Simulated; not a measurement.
# GePd (Pnma): electron–phonon coupling and resistivity, part 2 of 3

The plan: relax GePd (Pnma), check its phonons, and, if the lattice is stable, compute its Eliashberg function and ρ(T).

DFT LDA, scalar-relativistic, plane waves, PAW; PAW set soft_1.

So far. Step 2 (Rough relaxation): The largest force is now 0.012 eV/Å and the largest stress component 0.050 GPa.

**3. Relaxation**

Lattice constant and positions set the bands and the force constants, so the cell is relaxed first.

File input.yaml:

```yaml
crystal:
  lattice:
    - [5.7085180906, 0.0, 0.0]
    - [0.0, 3.5077304589, 0.0]
    - [0.0, 0.0, 6.1593148631]
  atoms:
    - { symbol: Ge, position: [0.8149948457, 0.75, 0.57940295] }
    - { symbol: Ge, position: [0.1850051543, 0.25, 0.42059705] }
    - { symbol: Ge, position: [0.6850051543, 0.25, 0.07940295] }
    - { symbol: Ge, position: [0.3149948457, 0.75, 0.92059705] }
    - { symbol: Pd, position: [0.995004059, 0.75, 0.189464527] }
    - { symbol: Pd, position: [0.004995941, 0.25, 0.810535473] }
    - { symbol: Pd, position: [0.504995941, 0.25, 0.689464527] }
    - { symbol: Pd, position: [0.495004059, 0.75, 0.310535473] }
kpoints:
  mp_grid: { grid: [4, 8, 4] }
hamiltonian:
  xc: lda
  pseudopotentials: { kind: paw, paw: { folder: soft_1 }, xc_functional: pbe }
scf:
  occupations: { method: gaussian, width: 0.1 }
output:
  forces: true
  stress: true
  eigenvalues: true
relax:
  adjacent_minimum: "off"
  f_tol: 0.005
  max_steps: 80
  cell: { stress_tol: 0.05 }
```

Command:

```sh
$ dft run input.yaml --threads 4 --pin off --max-ram 20480MiB --backend cpu --events-out ev --progress --plain --runs-dir out
```

Numbers of over 12 decimals in the logs are rounded to 6 here.

What it wrote:

```text
[the first part of the log is left out]
  atom   2  Ge     0.00176493    -0.00000000     0.00274330
  atom   3  Ge     0.00176493    -0.00000000    -0.00274330
  atom   4  Ge    -0.00176493     0.00000000     0.00274330
  atom   5  Pd    -0.00374425     0.00000000    -0.00319160
  atom   6  Pd     0.00374425    -0.00000000     0.00319160
  atom   7  Pd     0.00374425    -0.00000000    -0.00319160
  atom   8  Pd    -0.00374425     0.00000000     0.00319160
  max |Σ_I F_I| component: 2.60e-18 eV/Å
--- Stress (GPa, compression-positive) ---
[...]
cell:  # Å, volume = 123.3449 Å³
    - [5.708224, 0.0, 0.0]
    - [0.0, 3.497268, 0.0]
    - [0.0, 0.0, 6.178616]
  atoms:
    - { symbol: Ge, position: [0.815056, 0.75, 0.578393] }
    - { symbol: Ge, position: [0.184944, 0.250000, 0.421607] }
    - { symbol: Ge, position: [0.684944, 0.250000, 0.078393] }
    - { symbol: Ge, position: [0.315056, 0.75, 0.921607] }
    - { symbol: Pd, position: [0.994963, 0.75, 0.189669] }
    - { symbol: Pd, position: [0.00503672, 0.250000, 0.810331] }
    - { symbol: Pd, position: [0.505037, 0.250000, 0.689669] }
    - { symbol: Pd, position: [0.494963, 0.75, 0.310331] }
[key lines of the parts left out:]
P = ⅓ Tr σ = 0.0115 GPa (0.115 kbar)
```

The job ended after 29 s (4 threads of Arm Neoverse V2, shared host; peak memory 0.7 GiB).

Step by step:

| step | energy less that of the first step (eV) | largest force component (eV/Å) | pressure (GPa) | volume (Å³) |
| --- | --- | --- | --- | --- |
| 1 | 0.0000 | 0.0163 | 0.06 | 123.33 |
| 2 | -0.0006 | 0.0133 | -0.02 | 123.38 |
| 3 | -0.0007 | 0.0037 | 0.01 | 123.34 |
| 4 | -0.0007 | 0.0037 | 0.01 | 123.34 |

The log counts 1 steps on a newly chosen plane-wave basis, not all of them marked here; energy and pressure can jump at such steps.

| conventional cell, symmetrised | before | after | change |
| --- | --- | --- | --- |
| a (Å) | 5.709 | 5.708 | -0.0 % |
| b (Å) | 3.508 | 3.497 | -0.3 % |
| c (Å) | 6.159 | 6.179 | +0.3 % |
| volume (Å³/atom) | 15.42 | 15.42 | +0.0 % |

This step gave:

* pressure: 0.01149 GPa

The largest force is now 0.0037 eV/Å and the largest stress component 0.020 GPa.

**4. Tight relaxation**

Residual forces and stress shift phonon frequencies, so the cell is relaxed again, with tight thresholds and the mesh and smearing of this input.

File input.yaml:

```yaml
crystal:
  lattice:
    - [5.7082241702, 0.0, 0.0]
    - [0.0, 3.497267624, 0.0]
    - [0.0, 0.0, 6.1786161577]
  atoms:
    - { symbol: Ge, position: [0.8150561281, 0.75, 0.578393194] }
    - { symbol: Ge, position: [0.1849438719, 0.25, 0.421606806] }
    - { symbol: Ge, position: [0.6849438719, 0.25, 0.078393194] }
    - { symbol: Ge, position: [0.3150561281, 0.75, 0.921606806] }
    - { symbol: Pd, position: [0.994963278, 0.75, 0.1896685265] }
    - { symbol: Pd, position: [0.005036722, 0.25, 0.8103314735] }
    - { symbol: Pd, position: [0.505036722, 0.25, 0.6896685265] }
    - { symbol: Pd, position: [0.494963278, 0.75, 0.3103314735] }
kpoints:
  mp_grid: { grid: [6, 8, 5] }
hamiltonian:
  xc: lda
  pseudopotentials: { kind: paw, paw: { folder: soft_1 }, xc_functional: pbe }
scf:
  occupations: { method: methfessel_paxton, width: 0.2 }
output:
  forces: true
  stress: true
  eigenvalues: true
relax:
  adjacent_minimum: "off"
  f_tol: 0.001
  max_steps: 60
  cell: { stress_tol: 0.01 }
```

What it wrote:

```text
[the first part of the log is left out]
  atom   2  Ge    -0.00031673     0.00000000    -0.00025798
  atom   3  Ge    -0.00031673    -0.00000000     0.00025798
  atom   4  Ge     0.00031673     0.00000000    -0.00025798
  atom   5  Pd    -0.00016199     0.00000000     0.00035473
  atom   6  Pd     0.00016199    -0.00000000    -0.00035473
  atom   7  Pd     0.00016199    -0.00000000     0.00035473
  atom   8  Pd    -0.00016199    -0.00000000    -0.00035473
  max |Σ_I F_I| component: 6.51e-19 eV/Å
--- Stress (GPa, compression-positive) ---
[...]
cell:  # Å, volume = 123.5217 Å³
    - [5.689213, 0.0, 0.0]
    - [0.0, 3.529816, 0.0]
    - [0.0, 0.0, 6.150904]
  atoms:
    - { symbol: Ge, position: [0.814557, 0.750000, 0.580282] }
    - { symbol: Ge, position: [0.185443, 0.25, 0.419718] }
    - { symbol: Ge, position: [0.685443, 0.25, 0.080282] }
    - { symbol: Ge, position: [0.314557, 0.750000, 0.919718] }
    - { symbol: Pd, position: [0.994769, 0.750000, 0.189443] }
    - { symbol: Pd, position: [0.00523058, 0.25, 0.810557] }
    - { symbol: Pd, position: [0.505231, 0.25, 0.689443] }
    - { symbol: Pd, position: [0.494769, 0.750000, 0.310557] }
[key lines of the parts left out:]
P = ⅓ Tr σ = 0.0025 GPa (0.025 kbar)
```

The job ended after 60 s (4 threads; peak memory 0.78 GiB; 3.9 min of CPU time).

Relaxation path:

| step | energy less that of the first step (eV) | largest force component (eV/Å) | pressure (GPa) | volume (Å³) |
| --- | --- | --- | --- | --- |
| 1 | 0.0000 | 0.0309 | 0.16 | 123.34 |
| 2 | -0.0010 | 0.0128 | -0.08 | 123.55 |
| 3 | -0.0017 | 0.0129 | 0.03 | 123.49 |
| 4 | -0.0017 | 0.0044 | -0.01 | 123.54 |
| 5 | -0.0018 | 0.0025 | -0.01 | 123.53 |
| 6 | -0.0018 | 0.0004 | 0.00 | 123.52 |
| 7 | -0.0018 | 0.0004 | 0.00 | 123.52 |

The log counts 1 steps on a newly chosen plane-wave basis, not all of them marked here; energy and pressure can jump at such steps.

| conventional cell, symmetrised | before | after | change |
| --- | --- | --- | --- |
| a (Å) | 5.708 | 5.689 | -0.3 % |
| b (Å) | 3.497 | 3.530 | +0.9 % |
| c (Å) | 6.179 | 6.151 | -0.4 % |
| volume (Å³/atom) | 15.42 | 15.44 | +0.1 % |

The atoms that moved most (Å, as changes of fractional coordinates times the final cell):

| atom | dx | dy | dz | length |
| --- | --- | --- | --- | --- |
| Ge3 | 0.003 | 0.000 | 0.012 | 0.012 |
| Ge1 | -0.003 | 0.000 | 0.012 | 0.012 |
| Ge2 | 0.003 | 0.000 | -0.012 | 0.012 |
| Ge4 | -0.003 | 0.000 | -0.012 | 0.012 |

This step gave:

```yaml
pressure: 0.002484 GPa
volume_per_atom: 15.44 Å³/atom
```

The largest force is now 3.5e-4 eV/Å and the largest stress component 0.0034 GPa, small enough for phonons.

**5. Electron–phonon run: q 2×2×1, k 4×4×3, scattering 8×8×8**

The cheapest meshes give a first estimate and the cost of a run.

File input.yaml:

```yaml
crystal:
  lattice:
    - [5.6892133199, 0.0, 0.0]
    - [0.0, 3.5298161034, 0.0]
    - [0.0, 0.0, 6.1509037958]
  atoms:
    - { symbol: Ge, position: [0.8145565329, 0.75, 0.580282029] }
    - { symbol: Ge, position: [0.1854434671, 0.25, 0.419717971] }
    - { symbol: Ge, position: [0.6854434671, 0.25, 0.080282029] }
    - { symbol: Ge, position: [0.3145565329, 0.75, 0.919717971] }
    - { symbol: Pd, position: [0.9947694176, 0.75, 0.189443316] }
    - { symbol: Pd, position: [0.0052305824, 0.25, 0.810556684] }
    - { symbol: Pd, position: [0.5052305824, 0.25, 0.689443316] }
    - { symbol: Pd, position: [0.4947694176, 0.75, 0.310556684] }
kpoints:
  mp_grid: { grid: [4, 4, 3] }
hamiltonian:
  xc: lda
  pseudopotentials: { kind: paw, paw: { folder: soft_1 }, xc_functional: pbe }
scf:
  occupations: { method: methfessel_paxton, width: 0.2 }
output:
  eigenvalues: true
phonons:
  method: dfpt
  qmesh: [2, 2, 1]
  temperatures: { t_max: 1000, t_step: 50 }
  qpath:
    path:
      - [[0.0, 0.0, 0.0], [0.5, 0.0, 0.0], [0.5, 0.5, 0.0], [0.0, 0.5, 0.0], [0.0, 0.0, 0.0], [0.0, 0.0, 0.5], [0.5, 0.0, 0.5], [0.5, 0.5, 0.5], [0.0, 0.5, 0.5], [0.0, 0.0, 0.5]]
      - [[0.5, 0.0, 0.0], [0.5, 0.0, 0.5]]
      - [[0.0, 0.5, 0.0], [0.0, 0.5, 0.5]]
      - [[0.5, 0.5, 0.0], [0.5, 0.5, 0.5]]
    npoints: 10
  electrical_resistivity:
    mesh: [8, 8, 8]
    temperatures: [20.0, 50.0, 80.0, 100.0, 150.0, 200.0, 273.0, 300.0, 400.0, 500.0, 600.0, 800.0]
  superconductivity: { mesh: [8, 8, 8], eliashberg_equations: false }
  electron_occupations: "off"
```

What it wrote:

```text
[...]
Crystal: 8 atoms, lattice volume = 123.522 Å³
Basis set: ecut = 420 eV, 2417 PW (Γ), exchange–correlation on 80×48×96 points (8 copies of the dense FFT grid, shifted against one another)
Bands: 77, of which v1, the nominal top of the filled ones, is band 64 counted from 1 (63 counted from 0)
Symmetry: 8 space group operations
k-points: 18 of 48
[...]
SCF iter   1: F=—  HF=-44260.600788 eV  |F-HF|=—  |Δ(HF+E_count)|=         —  Δρ=2.16e-1  dr2=8.13e1  ethr=3.10e-3  ⟨swp⟩=5.3  Hψ=5029  notcnv=0
[...]
SCF iter  12: F=-44245.534188 eV  HF=-44245.534188 eV  |F-HF|=0.00e0  |Δ(HF+E_count)|=  7.28e-12  S|Δr|=    0.00e0  Δρ=2.72e-8  dr2=7.29e-13  ethr=1.00e-12  ⟨swp⟩=5.0  Hψ=5286  notcnv=0
SCF 1 converged in 12 iterations: F = -44245.534188 eV  dr2 = 7.29e-13
[...]
phonons: the bands overlap, so this run is a metal and interpolates without the dipole-dipole term. If the crystal is really an insulator or semiconductor, its LO-TO splitting is missing
NSCF: frozen V_eff on 18 k-points
[...]
DFPT response loops at q = (0, 0, 0) (fractional): preconditioner auto → Kerker (q_TF=auto, 2.745 Å⁻¹) (partly filled bands, converged f_vac=0.000); β = 1.00, the filter's whole step (`scf.mixing.beta` (0.50) is not read by the response loops under this deck's `scf.mixing.preconditioner`; to damp them name `kerker` or `kerker_dos`, under which they read `scf.mixing.beta`, and type it under 1.00, their step now; both keys bind the ground state too); Anderson in place of MSR1; while a model of the screening serves, it and β = 1 on shorter waves in the place of filter and β
[...]
SCF iter   1: F=—  HF=-44260.600788 eV  |F-HF|=—  |Δ(HF+E_count)|=         —  Δρ=2.16e-1  dr2=8.13e1  ethr=3.10e-3  ⟨swp⟩=5.3  Hψ=5029  notcnv=0
[...]
SCF iter  12: F=-44245.534188 eV  HF=-44245.534188 eV  |F-HF|=0.00e0  |Δ(HF+E_count)|=  7.28e-12  S|Δr|=    0.00e0  Δρ=2.73e-8  dr2=7.30e-13  ethr=1.00e-12  ⟨swp⟩=2.2  Hψ=2647  notcnv=0
SCF 2 converged in 12 iterations: F = -44245.534188 eV  dr2 = 7.30e-13
[...]
SCF converged after 12 iterations
Stability not checked: this state was not tested for a lower state beside it, because cold or Methfessel-Paxton smearing, or corrected tetrahedra, fill the levels in a way that the test cannot read (fill_not_monotonic; see scf.lower_state_search)
Free energy (F): -44245.534188 eV
[...]
Internal energy: -44245.540505 eV  (E = F + TS)
E sigma→0 (E₀):  -44245.535767 eV
Entropy (-TS):   0.006316 eV (0.790 meV/atom)
Fermi energy:    16.660671 eV
Step filling:    the computed levels leave a gap of 0.2105 eV = 1.1 smearing widths at the electron count; against every level under it full and every level over it empty, smearing changes F+E_penalty+E_count by +5.967 meV and its σ→0 estimate by +4.388 meV
[...]
--- Band table (eV; the first three rows and the last of 18) ---
  k-point 0: bands = [... 60 lower, 14.3624, 15.0589, 15.3191, 16.0518, 17.1076, 17.5514, 20.3641, 20.4234, ... 9 higher]
  k-point 1: bands = [... 60 lower, 14.3819, 14.8458, 15.5687, 17.1643, 17.2781, 18.0373, 19.0032, 19.6817, ... 9 higher]
  k-point 2: bands = [... 60 lower, 14.2875, 15.2385, 15.7239, 15.9140, 17.1222, 17.6428, 17.9219, 18.0495, ... 9 higher]
  k-point 17: bands = [... 60 lower, 14.3043, 14.3043, 14.3043, 14.3043, 18.3220, 18.3220, 18.3220, 18.3220, ... 9 higher]
--- Phonons (Γ-DFPT): 6 representative perturbations + reference (Σ response iterations 44) ---
  ASR residual: 2.012e-5 → 0.000e0 eV/Å²; symmetrization residual: 9.868e-8 eV/Å²
  ASR residual per site (eV/Å²): 7.34e-6 7.34e-6 7.34e-6 7.34e-6 2.01e-5 2.01e-5 2.01e-5 2.01e-5
  Γ frequencies (cm⁻¹): 0.00 0.00 0.00 87.08 100.51 114.37 115.78 119.02 126.65 127.88 140.82 163.03 165.10 171.74 172.92 174.39 179.82 189.04 199.71 202.57 223.20 233.81 234.04 247.01
--- Phonons (arbitrary-q DFPT): 4 irreducible q on the 2×2×1 mesh ---
  q = [0.0000, 0.0000, 0.0000] (star 1, of the zone-centre solve; hermiticity 2.15e-8, symmetrization 2.48e-13): -0.00 0.00 0.00 87.08 100.51 114.37 115.78 119.02 126.65 127.88 140.82 163.03 165.10 171.74 172.92 174.39 179.82 189.04 199.71 202.57 223.20 233.81 234.04 247.01
  q = [0.0000, -0.5000, 0.0000] (star 1, 6 solved perturbations in 126 linear systems a pass and spin channel, the states on 18 of 48 k-point pairs; hermiticity 1.54e-8, symmetrization 2.50e-13): 65.82 65.82 91.23 91.23 108.44 108.44 108.68 108.68 121.52 121.52 121.59 121.59 169.35 169.35 171.76 171.76 214.97 214.97 215.03 215.03 226.94 226.94 236.94 236.94
[...]
sum rule: each row above includes the acoustic sum rule's correction from the zone centre's row sums; it moved no ω² by more than (0.23 cm⁻¹)²
  mesh force constants: q→R imaginary residual 0.00e0; ASR residual 2.012e-5 → 0.000e0 eV/Å²; symmetrization residual 5.329e-15 eV/Å²
  interpolated dispersion: 124 rows × 24 modes
  density of states and harmonic sums: on the 12×18×10 q-mesh, interpolated from the force constants of a 2×2×1 supercell (no non-analytic term)
  largest difference from the sums on the solved wave vectors: F 1.77e-1 eV, S 2.42e-4 and C_V 6.45e-5 eV/K
  zero-point energy: 0.226100 eV/cell   skipped modes (ω ≤ 0): 3   left out of the sums: 5.79e-5 of the cell's modes: C_V's classical limit lies that fraction below 3 k_B per atom; for a crystal, a wire or a layer, F and S can be off by more, and a phonons.interpolated_qmesh denser along its periods is the remedy for the sampling
--- Electrical resistivity: potentials and phonons of a 2×2×1 supercell ---
  scattering by harmonic phonons alone, with no dipole-dipole term; scattering by other electrons, impurities, surfaces and spin disorder is left out, and so is spin–orbit coupling
  the resistivity is that of a variational response, whose dependence on the energy is improved iteratively
  at the Fermi level of each mesh (of a tensor a third of its trace):
           mesh   spin    states/(eV spin)  plasma energy (eV)         λ      λ_tr    ħω_log (meV)
          8×8×8                     1.0181              5.0270    0.3110    0.3441          13.129
          4×4×4                     1.0473              4.9688    0.3201    0.3557          13.246
  resistivity on the deck's mesh, µΩ·cm:
     T (K)       trace/3  mesh converged            xx            yy            zz    lowest order   relaxation time
     20.00     3.9746e-2              no     3.2650e-2     4.3659e-2     4.2929e-2       8.4693e-2         4.2223e-2
     50.00      1.0921e0              no     9.6387e-1      1.1642e0      1.1482e0        1.3466e0          1.0127e0
     80.00      2.8976e0              no      2.6695e0      2.9305e0      3.0928e0        3.1650e0          2.6612e0
    100.00      4.1510e0              no      3.8718e0      4.1286e0      4.4525e0        4.4103e0          3.8193e0
    150.00      7.1861e0              no      6.7910e0      7.0229e0      7.7443e0        7.4577e0          6.6414e0
    200.00      1.0094e1              no      9.5920e0      9.8024e0      1.0886e1        1.0414e1          9.3493e0
    273.00      1.4225e1              no      1.3587e1      1.3759e1      1.5328e1        1.4644e1          1.3196e1
    300.00      1.5736e1              no      1.5053e1      1.5208e1      1.6948e1        1.6196e1          1.4603e1
    400.00      2.1308e1              no      2.0482e1      2.0550e1      2.2892e1        2.1934e1          1.9789e1
    500.00      2.6879e1              no      2.5938e1      2.5897e1      2.8801e1        2.7688e1          2.4974e1
    600.00      3.2471e1              no      3.1439e1      3.1273e1      3.4701e1        3.3479e1          3.0181e1
    800.00      4.3741e1              no      4.2595e1      4.2133e1      4.6494e1        4.5180e1          4.0675e1
  mean free path at 20 K (of a tensor a third of its trace): 5232 nm by what each carries, 3934 by the Fermi surface alone
  Hall coefficient in a weak field at 20 K (a third of the trace): -2.011e-10 m³/C (how far it moves between the two finest meshes is not known); by each state's relaxation time: -2.104e-10 m³/C; by a constant relaxation time: -5.680e-11 m³/C
[...]
the resistivity times a path that all electrons share, by the Fermi surface of the deck's mesh alone (a third of the trace): 1.550e-15 Ω·m²
  not converged in the mesh (λ; λ_tr; the resistivity at 20 K by 16.32 %; the resistivity at 50 K by 14.61 %; the resistivity at 80 K by 15.55 %; the resistivity at 100 K by 16.01 %; the resistivity at 150 K by 16.48 %; the resistivity at 200 K by 16.54 %; the resistivity at 273 K by 16.36 %; the resistivity at 300 K by 16.25 %; the resistivity at 400 K by 15.71 %; the resistivity at 500 K by 15.01 %; the resistivity [...]
  vibrations of 4 cells: unjudged by the run; compare a larger repeat
  the changes of the potential over all sites missed a rigid shift's by 0.00 % (the site terms' by 0.02 %)
  between the force constants' wavevectors the phonons are obtained by Fourier interpolation alone: phonons.electron_occupations is off
--- Superconductivity: potentials and phonons of a 2×2×1 supercell ---
  pairing by harmonic phonons, in the closed forms alone; spin fluctuations are left out, and so is spin–orbit coupling
           mesh         λ    ħω_log (meV)  μ* declared at (meV)
          8×8×8    0.3110          13.129               15.493
          4×4×4    0.3201          13.246               15.504
  λ by the species' shares of the modes' patterns: Ge 0.1203, Pd 0.1907
  transition temperature on the deck's mesh (K), isotropic and anisotropic, restricted to the Fermi surface (FSR) and over the full bandwidth (FBW), and the last with the density of states resolved in a narrower window:
        μ*   McMillan   Allen–Dynes      iso. FSR      iso. FBW    aniso. FSR    aniso. FBW  narrow window
      0.08      0.228         0.230             -             -             -             -              -
      0.10      0.104         0.105             -             -             -             -              -
      0.12      0.038         0.038             -             -             -             -              -
      0.13      0.020         0.020             -             -             -             -              -
      0.14      0.010         0.010             -             -             -             -              -
      0.16      0.001         0.002             -             -             -             -              -
      0.20      0.000         0.000             -             -             -             -              -
  not judged without the Eliashberg equations: between neighbouring meshes, the two finest first, λ moves by 2.92 %
  vibrations of 4 cells: unjudged by the run; compare a larger repeat
[...]
```

Wall time 8.7 min (4 threads); peak memory 3.7 GiB.

The column dr2 measures how far the density is from self-consistency, as an energy; F and HF (Harris–Foulkes) agree once it is small.

Numbers from this step:

```yaml
zero_point_energy: 0.2261 eV/cell
share_of_imaginary_modes_in_the_plain_interpolation_between_solved_wavevectors: 0
highest_frequency_solved_or_plainly_interpolated: 247.0 cm⁻¹
debye_temperature_second_moment: 301 K
resistivity_at_300_k: 15.74 μΩ cm, mean of the axes
coupling_constant_lambda: 0.311
density_of_states_at_the_fermi_level: 1.018 states/eV a spin and cell
log_mean_phonon_energy_omega_log: 13.13 meV
transport_coupling_constant_lambda_tr: 0.3533, 0.3702, 0.3087 (xx, yy, zz)
drude_plasma_energy: 5.196, 5.275, 4.581 eV (xx, yy, zz)
resistivity_times_mean_free_path: 13.97, 14.15, 18.38 × 10⁻¹⁶ Ω m² (xx, yy, zz)
second_moment_phonon_energy_omega: 15.49 meV
```

Phonon-limited, linearised Boltzmann equation on a 8x8x8 mesh. Table of resistivity by temperature; values in μΩ cm:

| temperature (K) | along x | along y | along z |
| --- | --- | --- | --- |
| 20 | 0.0326 | 0.0437 | 0.0429 |
| 50 | 0.964 | 1.16 | 1.15 |
| 80 | 2.67 | 2.93 | 3.09 |
| 100 | 3.87 | 4.13 | 4.45 |
| 150 | 6.79 | 7.02 | 7.74 |
| 200 | 9.59 | 9.80 | 10.9 |
| 273 | 13.6 | 13.8 | 15.3 |
| 300 | 15.1 | 15.2 | 16.9 |
| 400 | 20.5 | 20.6 | 22.9 |
| 500 | 25.9 | 25.9 | 28.8 |
| 600 | 31.4 | 31.3 | 34.7 |
| 800 | 42.6 | 42.1 | 46.5 |

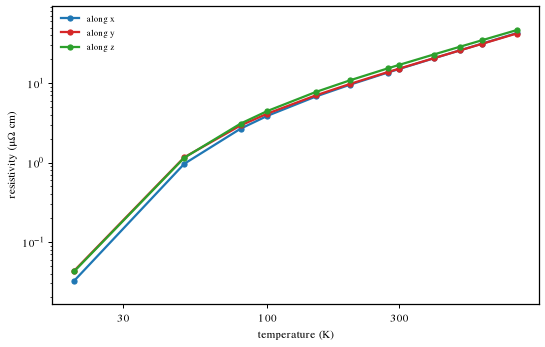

Resistivity, plotted against temperature.

By its own test the run is not converged in the mesh. λ = 0.311 and 15.7 μΩ cm at 300 K. The run's own test puts 16 % between its two finest meshes on the component of the resistivity at 300 K that moves most, so it is not converged.

(Part 2 of 3 ends here.)

[Logs are printed without paths, hosts, clocks, repeated set-up lines and the standing remarks that a program may print on its own settings, such as how far it seeks lower states.]

[Hosts, paths, dates, database ids (printed as entryN), source tags and the programs' standing remarks are cut or masked in the printed files.]
